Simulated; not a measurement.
# Neighbours in Be, shell by shell

Be in the cubic space group Im3̄m; a = 2.493 Å. The picture shows the structure after relaxing cell and atoms with PBEsol.

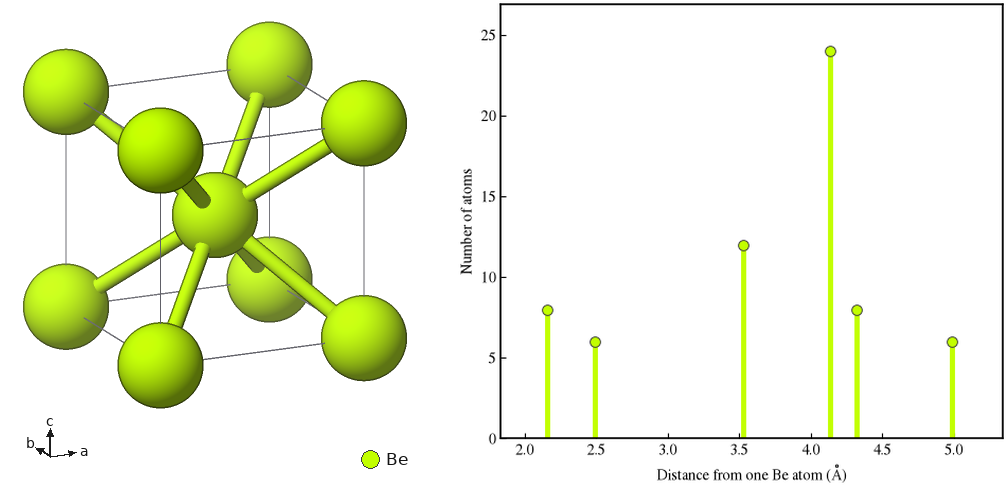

Counting outward from one Be, the atoms come in shells: 8 Be at 2.16 Å, 6 Be at 2.49 Å, 12 Be at 3.53 Å and 24 Be at 4.13 Å. Eight nearest neighbours with six more only 15 % farther out mark a body-centred cubic lattice. These are the distances at which a pair distribution function of the crystal peaks.

```
distance (Å)  element  atoms
       2.159       Be      8
       2.493       Be      6
       3.525       Be     12
       4.134       Be     24
       4.318       Be      8
       4.986       Be      6
```

This is not the usual form of Be, which has the space group P6₃/mmc.

Measured cost: 1.3 s on 4 threads of Arm Neoverse V1, shared host (cell relaxation, PBEsol, Be, 1 atom, k-mesh 24×24×24, cutoff 420 eV).
